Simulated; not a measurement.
TiAl6: single-point calculation

TiAl6 (P6/mmm, 7 atoms in the cell), computed with DFT, PBE, plane waves, PAW, no spin polarisation.

The structure was made by a generator, so it may or may not be a known phase. Some settings of this run were made unusual or wrong on purpose.

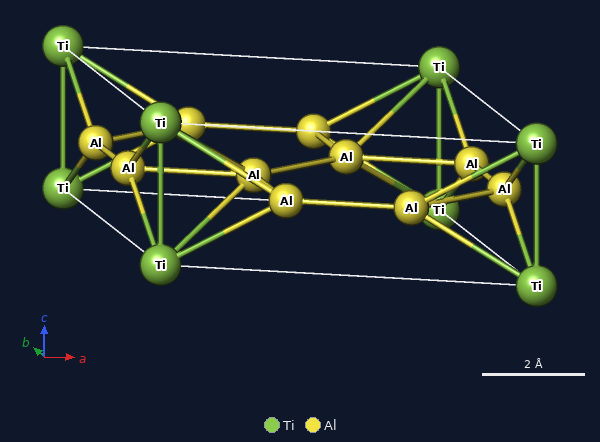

*The structure (ball-and-stick view of the cell of the calculation, seen slightly off an axis).*

**The input**
```yaml
crystal:
  lattice:
    - [7.676577989, 0.0, 0.0]
    - [-3.8382889945, 6.6481115526, 0.0]
    - [0.0, 0.0, 2.8595493887]
  atoms:
    - { symbol: Ti, position: [0.0, 0.0, 0.0] }
    - { symbol: Al, position: [0.3338125164, 0.0, 0.5] }
    - { symbol: Al, position: [0.6661874836, 0.0, 0.5] }
    - { symbol: Al, position: [0.0, 0.3338125164, 0.5] }
    - { symbol: Al, position: [0.0, 0.6661874836, 0.5] }
    - { symbol: Al, position: [0.6661874836, 0.6661874836, 0.5] }
    - { symbol: Al, position: [0.3338125164, 0.3338125164, 0.5] }
basis:
  ecutwfc: 420
kpoints:
  mp_grid: { grid: [6, 6, 14] }
hamiltonian:
  xc: pbe
scf:
  occupations: { method: fermi_dirac, width: 1.0 }
  max_iter: 75
output:
  forces: true
  eigenvalues: true
  stress: true
```

Command:
```bash
dft run input.yaml --threads 1 --pin off --max-ram 2048MiB --backend cpu --events-out ev --progress --plain --runs-dir out
```

**What the program printed**
```
band count auto-derived: 37 (N_el = 30.0; filled up to band 15; 22 by the electrons, moments and atoms)
Engine: dft, x86_64-unknown-linux-gnu
Pseudopotentials: kind: paw
Pseudopotential: Ti, paw, valence charge 12, recommended cutoff 420 eV (normal), Ti.paw
Pseudopotential: Al, paw, valence charge 3, recommended cutoff 420 eV (normal), Al.paw
Functional definition: PBE
  parameter kappa = 0.804
  parameter beta = 0.06672455060314922
  exchange = pbe_x(kappa = kappa, mu = beta*pi^2/3)
  correlation = pbe_c(beta = beta)
Crystal: 7 atoms, lattice volume = 145.936 Å³
Basis set: ecut = 420 eV, 2823 PW (Γ), exchange–correlation on 108×108×40 points (8 copies of the dense FFT grid, shifted against one another)
Bands: 37, of which v1, the nominal top of the filled ones, is band 15 counted from 1 (14 counted from 0)
Symmetry: 24 space group operations
Space group: P6/mmm (ITA 191), of the structure as read, at distance tolerance 5.3e-5 Å
k-points: 56 of 504
Non-local potential: Ti, projectors of the file, l = 0: 3, l = 1: 2, l = 2: 3, l = 3: 1
Non-local potential: Al, projectors of the file, l = 0: 2, l = 1: 2, l = 2: 1
PAW form: soft (Blöchl's): semilocal exchange-correlation on the pseudo side does not see the compensation charge
PAW one-centre angular grid: Ti, 590 points (default); XC on 64 Gauss nodes
PAW one-centre angular grid: Al, 110 points (default); XC on 64 Gauss nodes
Initial density: superposition of atomic densities (neutral atoms: chi_scale 0, normalization atom), corrected by the library's trained network
Initial wavefunctions: pseudopotential atomic-orbital guess
Functional: x = pbe(κ = 0.804, μ = 0.2195149727645171), c = pbe(β = 0.06672455060314922)
SCF iter   1: F=—  HF=-5730.131476 eV  |F-HF|=—  |Δ(HF+E_count)|=         —  Δρ=1.96e-2  dr2=8.51e-1  ethr=1.77e-3  ⟨swp⟩=9.5  Hψ=12357  notcnv=0
preconditioner: auto → Kerker (q_TF=auto, 2.096 Å⁻¹)  [metal: Δε(μ)=0.017 eV  Ē_g=8.581 eV  σ=1.000 eV  W_gap=0.00  n_scr=18 (ndim 8)  ℏωp=14.4 eV  f_vac=0.000  D(μ)=4.02/eV (n_scr^D=20)]
SCF iter   2: F=—  HF=-5730.053621 eV  |F-HF|=—  |Δ(HF+E_count)|=   7.79e-2  Δρ=1.00e-2  dr2=2.35e-1  ethr=1.77e-3  ⟨swp⟩=1.0  Hψ=2520  notcnv=0
SCF iter   3: F=—  HF=-5730.022532 eV  |F-HF|=—  |Δ(HF+E_count)|=   3.11e-2  Δρ=1.33e-3  dr2=4.50e-3  ethr=7.84e-4  ⟨swp⟩=1.0  Hψ=2073  notcnv=0
SCF iter   4: F=—  HF=-5730.022290 eV  |F-HF|=—  |Δ(HF+E_count)|=   2.41e-4  Δρ=3.15e-4  dr2=2.89e-4  ethr=1.50e-5  ⟨swp⟩=2.8  Hψ=3407  notcnv=0
SCF iter   5: F=—  HF=-5730.022291 eV  |F-HF|=—  |Δ(HF+E_count)|=   7.17e-7  Δρ=8.12e-5  dr2=3.30e-5  ethr=9.63e-7  ⟨swp⟩=2.3  Hψ=3331  notcnv=0
SCF iter   6: F=—  HF=-5730.022354 eV  |F-HF|=—  |Δ(HF+E_count)|=   6.25e-5  Δρ=2.37e-5  dr2=2.10e-6  ethr=1.10e-7  ⟨swp⟩=2.7  Hψ=3657  notcnv=0
SCF iter   7: F=-5730.022356 eV  HF=-5730.022356 eV  |F-HF|=4.58e-8  |Δ(HF+E_count)|=   2.31e-6  Δρ=6.50e-6  dr2=8.04e-8  ethr=3.33e-10  ⟨swp⟩=5.5  Hψ=9322  notcnv=0
SCF 1 converged in 7 iterations: F = -5730.022356 eV  dr2 = 8.04e-8
  greatest PAW one-centre occupation: 0.999 electrons in one spin orbital (limit 2), on the Ti atom at site 0 (counted from 0), in its partial waves of l = 0
```

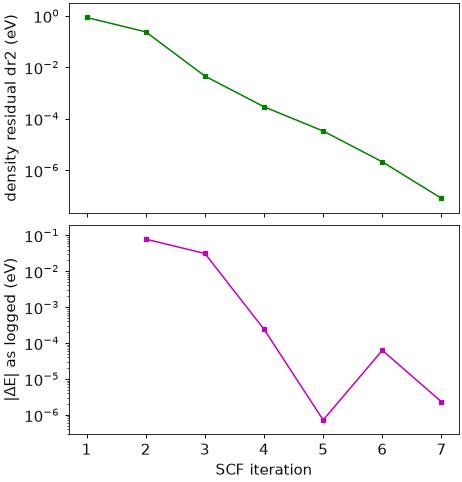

*Convergence of the self-consistent field: density residual dr2 and size of the energy change against the SCF iteration.*

The residual falls at every step.

```
SCF converged after 7 iterations
Free energy (F): -5730.022356 eV
Harris-Foulkes:  -5730.022356 eV  (|F-HF|=4.58e-8)
Internal energy: -5717.198209 eV  (E = F + TS)
E sigma→0 (E₀):  -5723.610283 eV
Entropy (-TS):   -12.824146 eV (-1832.021 meV/atom)
Fermi energy:    5.974538 eV
--- Per-component energies (eV) ---
  E_band       = -199.006254
  E_kinetic    = 408.467258
  E_local      = -1935.170235  (includes V_loc(G=0)·N_el)
  E_nonlocal   = 76.346623
  E_hartree    = 867.943092
  E_xc         = -330.833985
  E_vxc        = -288.823672  (∫ρ·V_xc dr)
  E_paw        = -3854.049033  (= ΣΔE_a)
  E_vpaw       = -195.724398  (= ΣTr[D̂ρ^β])
  E_aug_tail   = 0.000109  (compensation charges beyond the density's cutoff)
  E_ewald      = -949.902038
  E_smearing   = -12.824146  (= −TS)
  E_closure    = -0.000000  (closes the sum)
  Σ components = -5730.022356   (vs F -5730.022356, Δ=0.00e0)
--- Forces (eV/Å), atoms counted from 1 ---
  atom   1  Ti    -0.00000000    -0.00000000     0.00000000
  atom   2  Al     0.21345096     0.00000000    -0.00000000
  atom   3  Al    -0.21345096    -0.00000000     0.00000000
  atom   4  Al    -0.10672548     0.18485396     0.00000000
  atom   5  Al     0.10672548    -0.18485396    -0.00000000
  atom   6  Al    -0.10672548    -0.18485396     0.00000000
  atom   7  Al     0.10672548     0.18485396    -0.00000000
  max |Σ_I F_I| component: 8.33e-17 eV/Å
--- Stress (GPa, compression-positive) ---
        7.336563      -0.000000      -0.000000
       -0.000000       7.336563      -0.000000
       -0.000000      -0.000000       3.338201
  P = ⅓ Tr σ = 6.0038 GPa (60.038 kbar)
--- Band table (eV; the first three rows and the last of 56) ---
  k-point 0: bands = ["-50.3364", "-26.6723", "-26.6723", "-26.4012", "-3.2534", "-0.7366", "-0.7366", "-0.4499", "-0.4499", "1.5419", "2.6572", "4.3620", "4.3620", "5.5534", "6.0258", "7.8458", "7.8458", "7.9045", "7.9045", "8.2778", "8.2778", "10.3122", "10.3122", "10.3729", "10.7640", "11.6982", "11.6982", "12.1647", "13.5217", "15.0977", "15.8706", "15.8706", "16.0027", "16.0027", "16.1213", "16.1213", "16.2715"]
  k-point 1: bands = ["-50.3339", "-26.6697", "-26.6697", "-26.4230", "-3.1603", "-0.6574", "-0.6574", "-0.3604", "-0.3604", "1.6398", "2.7410", "4.4366", "4.4366", "5.6368", "6.1131", "7.5448", "7.5448", "7.9363", "7.9363", "8.5114", "8.5114", "10.4426", "10.4426", "10.4554", "10.7818", "11.6698", "11.6698", "11.6703", "12.7245", "14.3044", "14.3044", "14.3392", "14.3392", "16.5228", "17.2733", "17.4357", "17.6430"]
  k-point 2: bands = ["-50.3268", "-26.6625", "-26.6625", "-26.4837", "-2.8823", "-0.4219", "-0.4219", "-0.0925", "-0.0925", "1.9281", "2.9914", "4.6584", "4.6584", "5.8399", "6.3727", "7.0417", "7.0417", "8.0139", "8.0139", "8.8339", "8.8339", "9.8689", "10.7000", "10.7684", "10.7684", "11.0916", "11.3588", "11.3588", "12.7519", "12.7621", "12.7621", "12.8822", "12.8822", "15.4644", "15.6829", "17.4944", "17.9307"]
  k-point 55: bands = ["-50.2853", "-26.8297", "-26.6198", "-26.6198", "1.3228", "1.3472", "1.3472", "2.4090", "2.9989", "2.9989", "4.1635", "4.1635", "4.8444", "5.1645", "5.1645", "5.8988", "5.8988", "6.0385", "7.2523", "8.2559", "8.2559", "9.0992", "9.0992", "9.3096", "9.5271", "10.3443", "10.4390", "10.4390", "10.7545", "10.7545", "11.6798", "11.6798", "12.2315", "14.2065", "14.6213", "14.6213", "15.3851"]
```

**Outcome**

| quantity | value |
| --- | --- |
| outcome | converged |
| space group (tolerance 0.01 Å) | P6/mmm (191) |
| electrons treated | 30 |
| free energy | −5730.0224 eV |
| Fermi energy | 5.975 eV |
| gap on the k-point mesh | none (metallic) |
| pressure | 6.00 GPa |
| largest force (length of the vector) | 0.213 eV/Å |
| hardware | 1 thread of Intel Xeon (Granite Rapids), 64 GiB of memory available, shared host |
| wall time | 15 s |
| peak memory | 0.56 GiB |

**What went wrong**

A setting was made wrong on purpose: a smearing of electronvolts (`scf.occupations`). So wide a smearing fills empty bands and washes out gaps and moments. The run converged all the same; its numbers are those of the faulty input and shouldn't be used.
